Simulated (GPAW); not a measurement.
# Electron bands of Cs₃Bi

Cs₃Bi (space group Fm3̄m, No. 225), with a = 9.393 Å. The bands below were computed with LDA in GPAW (a plane-wave cutoff of 450 eV). Dots are the computed points. Zero is the top of the valence band.

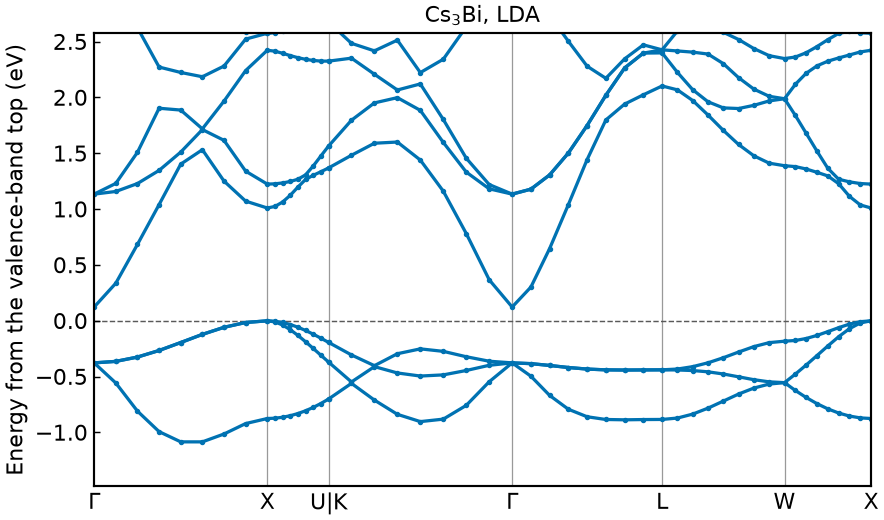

Along this path the valence-band top lies at X and the conduction-band bottom at Γ. That makes an indirect gap of 0.12 eV. Vertical transitions start at 0.50 eV, at Γ. The uppermost set of filled bands, three in number, spans 1.1 eV on these lines. No spin–orbit coupling is included, which for Bi changes the bands noticeably. Whether Cs₃Bi takes this structure at room conditions isn't tested here.

| point | highest filled (eV) | lowest empty (eV) | difference (eV) |
| --- | --- | --- | --- |
| Γ | −0.38 | 0.12 | 0.50 |
| X | 0.00 | 1.01 | 1.01 |
| U | −0.19 | 1.37 | 1.56 |
| K | −0.19 | 1.37 | 1.56 |
| L | −0.44 | 2.10 | 2.54 |
| W | −0.18 | 1.39 | 1.57 |

Measured cost of this study's runs, whether or not they are used above (GPAW, LDA, Cs3Bi, 4 atoms, cutoff 450 eV), all on 4 MPI ranks of Arm Neoverse V2, shared host:

| run | k-mesh | wall time |
| --- | --- | --- |
| SCF | 4×4×4 | 11 s |
| bands | – | 42 s |

Each time is that of one step. Some steps read the files of earlier runs, which need not all be listed here.
